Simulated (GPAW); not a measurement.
# PbS (Galena): one start, several treatments of the self-energy

Wanted: the gap of PbS (Galena) under several approximations, with cost.

Program: GPAW 26.7.0. Level of theory: PBE and many-body steps on it, plane waves. Results are calculated unless marked as measured.

The database entry behind the starting cell differs from later determinations by our own check (about 0.1 % short), so it need not match the best structure at ambient conditions.

### Step 1. The structure

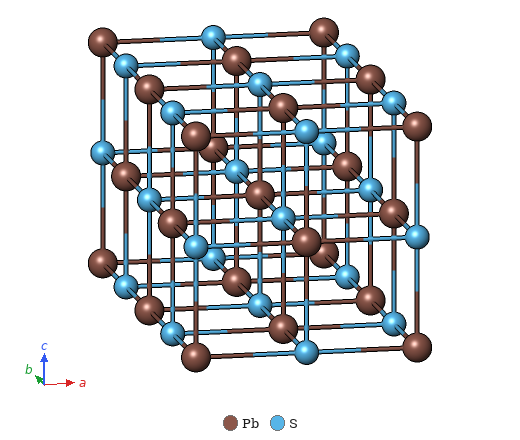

Start, viewed slightly off an axis; lead brown, sulfur blue. 1×2×1 cells are drawn. This picture shows the conventional cell, with its axes. Some periodic images of atoms are drawn too.

Coordinates:

```
Pb S
1.0
     0.00000    2.96575    2.96575
     2.96575    0.00000    2.96575
     2.96575    2.96575    0.00000
Pb S
1 1
Direct
  0.00000 0.00000 0.00000
  0.50000 0.50000 0.50000
```

The cell and positions come from the Crystallography Open Database and are kept as given unless a step says otherwise. Spin-orbit coupling is left out unless a step names it.

### Step 2. Empty states on the mesh, 6×6×6 mesh, 284 bands

This step: GPAW 26.7.0; DFT, PBE, plane waves, PAW.

The sums over transitions need many empty states on a uniform mesh; this step solves for them.

File run.py:

```python
import json
import numpy as np
from gpaw.mpi import world
from gpaw import GPAW

calc = GPAW('gs.gpw').fixed_density(kpts={'size': (6, 6, 6), 'gamma': True},
    parallel={'domain': 1, 'band': 1},
    txt='nscf.txt')
calc.diagonalize_full_hamiltonian(nbands=284)
calc.write('full.gpw', mode='all')
res = {}
kpts = calc.get_ibz_k_points()
res['kpts'] = kpts
res['eigenvalues'] = [calc.get_eigenvalues(kpt=k) for k in range(len(kpts))]
res['n_electrons'] = calc.get_number_of_electrons()

if world.rank == 0:
    with open('result.json', 'w') as f:
        json.dump(res, f, default=lambda x: x.tolist())
```

Run with:

```
mpirun -n 4 gpaw python run.py
```

Numbers of over 12 decimals in the logs are rounded to 6 here.

Log:

```text
Diagonalizing LCAO Hamiltonian
Converting LCAO to pw mode
convergence criteria:
- Maximum integral of absolute [eigenst]ate change: 4e-08 eV^2 / valence electron
maximum number of iterations: 100

SCF iterations
|iter     |     time |      energy | eigst |  dens |
|iter:   1|  |             | +1.57 |       |
|iter:   2|  |             | +0.45 |       |
|iter:   3|  |             | -0.54 |       |
[...]
|iter:   9|  |             | -6.24 |       |
|iter:  10|  |             | -7.16 |       |
|iter:  11|  |             | -7.87c|       |
SCF steps: 11
  __  _  _
 | _ |_)|_||  |
 |__||  | ||/\| - 26.7.0

Input parameters:
  mode=PW(ecut=450.000000),
  convergence={'density': 1e-06, 'bands': -3},
  gpts=array([21, 21, 21]),
  kpts=MonkhorstPack(size=(6, 6, 6), gamma=True),
  maxiter=100,
  nbands=17,
  occupations=Occupations(name='fermi-dirac', width=0.001, fixmagmom=False),
  parallel={'domain': 1, 'band': 1},
  xc=XC(name='PBE')
Matrix size: 1139x1139
# Writing to full.gpw (mode='all')
  [... matrices ...]

timing:  # [seconds]
  Total: 8.257  # ━━━━━━━━━━━━━━━━━━━━━━━━━━━━━━━━━━━━━━━━━━━━━━━━━━━━━━━━━━━
```

It took 13 s on 4 MPI ranks of Arm Neoverse V1, shared host; peak memory 1.2 GiB; 53 s of CPU time.

Numbers from this step:

| Quantity | Value |
| --- | --- |
| gap | 0.3106 eV |
| k of the valence top | 0.5, 0.5, 0.5 |
| k of the conduction bottom | 0.5, 0.5, 0.5 |
| least direct gap | 0.3106 eV |
| k points computed | 16 |
| lowest point of the top converged band, above the valence top | 161.0642 eV |

On this mesh the gap is 0.311 eV.

### Step 3. G0W0, Godby-Needs plasmon pole

Now the one-shot GW correction: screening in the RPA, then the self-energy of the levels asked for.

This step: G0W0 with a vertex from the rALDA kernel on PBE, plane waves, PAW.

File run.py:

```python
import json
import numpy as np
from gpaw.mpi import world
from gpaw.response.g0w0 import G0W0

gw = G0W0('full.gpw',
    filename='gw',
    kpts=[0, 15],
    bands=(8, 12),
    ecut=175,
    nbands=274,
    integrate_gamma='WS',
    ppa=True,
    xc='rALDA',
    fxc_mode=None,
    fxc_modes=['GWP', 'GWS', 'GWG'],
    do_GW_too=True)
gw.calculate()
res = {mode: {k: v for k, v in r.items() if k != 'sigma_eskwn'}
       for mode, r in gw.all_results.items()}

if world.rank == 0:
    with open('result.json', 'w') as f:
        json.dump(res, f, default=lambda x: x.tolist())
```

Run with:

```
mpirun -n 4 gpaw python run.py
```

Log:

```text
Using integrator: PointIntegrator
FrequencyGridDescriptor(from 0.000+0.000j to 0.000+27.211j eV, 2 points)
Nonperiodic BCs:  [False False False]
Using integrator: PointIntegrator
FrequencyGridDescriptor(from 0.000+0.000j to 0.000+27.211j eV, 2 points)
Nonperiodic BCs:  [False False False]
  ___  _ _ _
 |   || | | |
 | | || | | |
 |__ ||_____|
 |___|

BZ k-points: Symmetries present (total): 48

  [... matrices ...]
216 k-points: 6 x 6 x 6 Monkhorst-Pack grid + [1/12,1/12,1/12]
16 k-points in the irreducible part of the Brillouin zone
       k-points in crystal coordinates                weights
   0:     0.00000000    0.00000000    0.00000000          1/216
   1:     0.16666667    0.16666667    0.00000000          6/216
   2:     0.16666667    0.16666667    0.16666667          8/216
   3:     0.33333333    0.16666667    0.16666667         12/216
   4:     0.33333333    0.33333333   -0.33333333         12/216
   5:     0.33333333    0.33333333    0.00000000          6/216
   6:     0.33333333    0.33333333    0.16666667         24/216
   7:     0.33333333    0.33333333    0.33333333          8/216
   8:     0.50000000    0.33333333   -0.33333333         24/216
   9:     0.50000000    0.33333333   -0.16666667         12/216
          ...
  15:     0.50000000    0.50000000    0.50000000          4/216

Distributing spins, k-points and bands (1 x 2 x 4) over 4 processes
Number of blocks: 1

Quasi particle states:
k-points (IBZ indices): [0, 15]
Band range: (8, 12)
  [... matrices ...]
Computational parameters:
Plane wave cut-off: 175 eV
Number of bands: 274
Coulomb cutoff: None
Broadening: 0.1 eV

fxc modes: GW, GWG, GWP, GWS
Kernel: rALDA
Using Godby-Needs plasmon-pole approximation:
  Fitting energy: i*E0, E0 = 1.000 Hartree
Summing all q:

Calculating screened Coulomb potential
No Coulomb truncation
FrequencyGridDescriptor(from 0.000+0.000j to 0.000+27.211j eV, 2 points)
Removing empty qpoint cache files...

Calculating chi0 body with:
    Ground state adapter containing:
    Number of spins: 1
    Number of kpoints: 216
    Number of irreducible kpoints: 16
    Number of completely occupied states: 10
    Number of partially occupied states: 10
    Occupied states memory: 1.413116 M / cpu

    Linear response parametrization:
    q_c: [1.3877787807814457e-17, 1.3877787807814457e-17, 1.3877787807814457e-17]
    Number of frequency points: 2
    Planewave cutoff: 175.0
    Number of bands: 274
    Number of planewaves: 283
    Broadening (eta): 1e-06
    comm.size: 4
    kncomm.size: 4
    blockcomm.size: 1

    Memory estimate of potentially large arrays:
        chi0_wGG: 2.444122 M / cpu
Integrating chi0 body.

Symmetries of q_c:
    Direct symmetries (Uq -> q): 48
    Indirect symmetries (TUq -> q): 0
In total 48 allowed symmetries.

  [... matrices ...]
16 groups of equivalent kpoints. 92.592593% reduction.

Integral kind: response function
Integrating chi0 head and wings.

Symmetries of q_c:
    Direct symmetries (Uq -> q): 48
    Indirect symmetries (TUq -> q): 0
In total 48 allowed symmetries.

  [... matrices ...]
16 groups of equivalent kpoints. 92.592593% reduction.

Integral kind: response function wings
Calculating rALDA kernel at 175.0 eV cutoff
q point 0 complete
q point 1 complete
q point 2 complete
q point 3 complete
q point 4 complete
q point 5 complete
q point 6 complete
q point 7 complete
q point 8 complete
q point 9 complete
q point 10 complete
[... the further q-points ...]

Results:
f:      Occupation numbers
eps:     KS-eigenvalues [eV]
vxc:     KS vxc [eV]
exx:     Exact exchange [eV]
sigma:   Self-energies [eV]
dsigma:  Self-energy derivatives
Z:       Renormalization factors
qp:      QP-energies [eV]

k-point 0 (0): (0.000, 0.000, 0.000)                GWP
band       f     eps     vxc     exx   sigma  dsigma       Z      qp
                                                                  GWP
   8   1.000   4.051 -14.459 -17.388   2.175  -0.345   0.743   3.491
   9   1.000   4.051 -14.459 -17.388   2.175  -0.345   0.743   3.491
  10   0.000  11.417 -13.761  -8.635  -5.109  -0.296   0.772  11.429
  11   0.000  11.417 -13.761  -8.635  -5.109  -0.296   0.772  11.429
                                                                  GWS
   8   1.000   4.051 -14.459 -17.388   2.660  -0.294   0.773   3.843
   9   1.000   4.051 -14.459 -17.388   2.660  -0.294   0.773   3.843
[...]
GWG
[...]
GW
[...]
k-point 1 (15): (0.500, 0.500, 0.500)                GWP
band       f     eps     vxc     exx   sigma  dsigma       Z      qp
                                                                  GWP
[...]
GWS
[...]
GWG
[...]
GW
[...]
9   1.000   6.271 -16.468 -17.341   0.438  -0.282   0.780   5.932
  10   0.000   6.582 -11.220  -8.044  -3.406  -0.243   0.805   6.397
  11   0.000   8.168 -12.016  -8.399  -3.640  -0.242   0.805   8.150
```

The job ended after 25 min (4 MPI ranks; peak memory 4.2 GiB; 1.7 h of CPU time).

This step gave:

```yaml
gap_with_the_vertex_in_the_polarisability: 0.4210 eV
gap_with_the_vertex_in_the_self_energy: 0.5638 eV
gap_with_the_vertex_in_both: 0.5293 eV
g0w0_gap_on_the_points_computed: 0.4650 eV
least_direct_g0w0_gap_on_the_computed_points: 0.4650 eV
z_at_the_valence_top: 0.7801
z_at_the_conduction_bottom: 0.8046
starting_gap_on_the_mesh: 0.3106 eV
k_of_the_valence_top: 0.5, 0.5, 0.5
k_of_the_conduction_bottom: 0.5, 0.5, 0.5
```

The gap on the mesh goes from 0.31 eV to 0.46 eV, a correction of +0.15 eV.

### Step 4. G0W0 with rALDA vertex

run.py, as its differences from that of step 3:

```diff
@@ -9,4 +9,4 @@
     bands=(8, 12),
-    ecut=175,
-    nbands=274,
+    ecut=105,
+    nbands=127,
     integrate_gamma='WS',
@@ -14,5 +14,3 @@
     xc='rALDA',
-    fxc_mode=None,
-    fxc_modes=['GWP', 'GWS', 'GWG'],
-    do_GW_too=True)
+    fxc_mode='GWG')
 gw.calculate()
```

Run with:

```
mpirun -n 4 gpaw python run.py
```

Log:

```text
Using integrator: PointIntegrator
FrequencyGridDescriptor(from 0.000+0.000j to 0.000+27.211j eV, 2 points)
Nonperiodic BCs:  [False False False]
Using integrator: PointIntegrator
FrequencyGridDescriptor(from 0.000+0.000j to 0.000+27.211j eV, 2 points)
Nonperiodic BCs:  [False False False]
  ___  _ _ _
 |   || | | |
 | | || | | |
 |__ ||_____|
 |___|

BZ k-points: Symmetries present (total): 48

  [... matrices ...]
216 k-points: 6 x 6 x 6 Monkhorst-Pack grid + [1/12,1/12,1/12]
16 k-points in the irreducible part of the Brillouin zone
       k-points in crystal coordinates                weights
   0:     0.00000000    0.00000000    0.00000000          1/216
   1:     0.16666667    0.16666667    0.00000000          6/216
   2:     0.16666667    0.16666667    0.16666667          8/216
[...]
9:     0.50000000    0.33333333   -0.16666667         12/216
          ...
  15:     0.50000000    0.50000000    0.50000000          4/216

Distributing spins, k-points and bands (1 x 2 x 4) over 4 processes
Number of blocks: 1

Quasi particle states:
k-points (IBZ indices): [0, 15]
Band range: (8, 12)
  [... matrices ...]
Computational parameters:
Plane wave cut-off: 105 eV
Number of bands: 127
Coulomb cutoff: None
Broadening: 0.1 eV

fxc modes: GWG
Kernel: rALDA
Using Godby-Needs plasmon-pole approximation:
  Fitting energy: i*E0, E0 = 1.000 Hartree
Summing all q:

Calculating screened Coulomb potential
No Coulomb truncation
FrequencyGridDescriptor(from 0.000+0.000j to 0.000+27.211j eV, 2 points)
Removing empty qpoint cache files...

Calculating chi0 body with:
    Ground state adapter containing:
    Number of spins: 1
    Number of kpoints: 216
    Number of irreducible kpoints: 16
    Number of completely occupied states: 10
[...]
Linear response parametrization:
    q_c: [1.3877787807814457e-17, 1.3877787807814457e-17, 1.3877787807814457e-17]
    Number of frequency points: 2
    Planewave cutoff: 105.0
    Number of bands: 127
    Number of planewaves: 137
    Broadening (eta): 1e-06
    comm.size: 4
    kncomm.size: 4
    blockcomm.size: 1

    Memory estimate of potentially large arrays:
        chi0_wGG: 0.572784 M / cpu
Integrating chi0 body.

Symmetries of q_c:
    Direct symmetries (Uq -> q): 48
    Indirect symmetries (TUq -> q): 0
In total 48 allowed symmetries.

  [... matrices ...]
16 groups of equivalent kpoints. 92.592593% reduction.

Integral kind: response function
Integrating chi0 head and wings.

Symmetries of q_c:
    Direct symmetries (Uq -> q): 48
    Indirect symmetries (TUq -> q): 0
In total 48 allowed symmetries.

  [... matrices ...]
16 groups of equivalent kpoints. 92.592593% reduction.

Integral kind: response function wings
Calculating rALDA kernel at 105.0 eV cutoff
q point 0 complete
q point 1 complete
q point 2 complete
[...]
q point 9 complete
q point 10 complete
[... the further q-points ...]

Results:
f:      Occupation numbers
eps:     KS-eigenvalues [eV]
vxc:     KS vxc [eV]
exx:     Exact exchange [eV]
sigma:   Self-energies [eV]
dsigma:  Self-energy derivatives
Z:       Renormalization factors
qp:      QP-energies [eV]

k-point 0 (0): (0.000, 0.000, 0.000)                GWG
band       f     eps     vxc     exx   sigma  dsigma       Z      qp
                                                                  GWG
   8   1.000   4.051 -14.459 -17.388   2.766  -0.305   0.766   3.927
   9   1.000   4.051 -14.459 -17.388   2.766  -0.305   0.766   3.927
  10   0.000  11.417 -13.761  -8.635  -4.293  -0.271   0.787  12.072
[...]
k-point 1 (15): (0.500, 0.500, 0.500)                GWG
band       f     eps     vxc     exx   sigma  dsigma       Z      qp
                                                                  GWG
[...]
10   0.000   6.582 -11.220  -8.044  -2.814  -0.225   0.816   6.877
  11   0.000   8.168 -12.016  -8.399  -3.047  -0.226   0.816   8.634
```

Wall time 4 min (4 MPI ranks); peak memory 2.2 GiB; 16 min of CPU time.

This step gave:

```
quasiparticle gap on the points computed              : 0.4748 eV
least direct quasiparticle gap on the computed points : 0.4748 eV
Z at the valence top                                  : 0.7894
Z at the conduction bottom                            : 0.8164
starting gap on the mesh                              : 0.3106 eV
k of the valence top                                  : 0.5, 0.5, 0.5
k of the conduction bottom                            : 0.5, 0.5, 0.5
```

Against G0W0 in GPAW (6×6×6 mesh, 274 bands, screening to 175 eV, Godby-Needs plasmon pole), the gap moves by +0.010 eV.

### Step 5. The runs together

Times are wall times on 4 MPI ranks of Arm Neoverse V1, shared host, good to a factor of about two.

| run | mesh | bands | screening cutoff (eV) | DFT gap (eV) | gap on the mesh (eV) | direct (eV) | time |
| --- | --- | --- | --- | --- | --- | --- | --- |
| G0W0, Godby-Needs plasmon pole | 6×6×6 | 274 | 175 | 0.311 | 0.465 | 0.465 | 25 min |
| G0W0 with rALDA vertex | 6×6×6 | 127 | 105 | 0.311 | 0.475 | 0.475 | 4 min |

### Step 6. Outcome

| Property | Result |
| --- | --- |
| G0W0, Godby-Needs plasmon pole | 0.465 eV |
| G0W0 with rALDA vertex | 0.475 eV |
| known limits | not at the basis limit; model gap, bands may invert with spin-orbit coupling; no spin-orbit coupling |

G0W0 with rALDA vertex: +0.010 eV against G0W0, Godby-Needs plasmon pole, at other bands or cutoff, so not like for like. With the rALDA kernel as a vertex the gap is 0.42 eV (in the polarisability), 0.56 eV (in the self-energy) and 0.53 eV (in both), against 0.46 eV without. Bands and cutoff are finite, so the gap is not at the basis limit. The miss can reach some tenths of an eV and take either sign; the mesh is an error of its own. These stock PAW sets were not made for GW. In the G0W0 runs levels were corrected at 2 k points alone, so a gap called «on the mesh» is the least over those, and an edge elsewhere would be missed. Where an edge is built on 6p states of lead, bismuth or thallium, scalar-relativistic gaps usually stand too wide, by a few tenths to over one eV. With atoms this heavy and so narrow a gap, spin-orbit coupling can invert the bands. These scalar-relativistic gaps are then model values, not to be set against experiment, and a spin-orbit change taken from DFT can't simply be added.

[Paths, hosts, dates, memory and timing lines, banners, echoed tables and standing remarks are left out of the program output.]

[Logs are printed without paths, hosts, clocks, repeated set-up lines and the standing remarks that a program may print on its own settings, such as how far it seeks lower states.]

[Runs of the session that timed out or met a known fault of the program may be left out.]

[Hosts, paths, dates, database ids (printed as entryN), source tags and the programs' standing remarks are cut or masked in the printed files.]
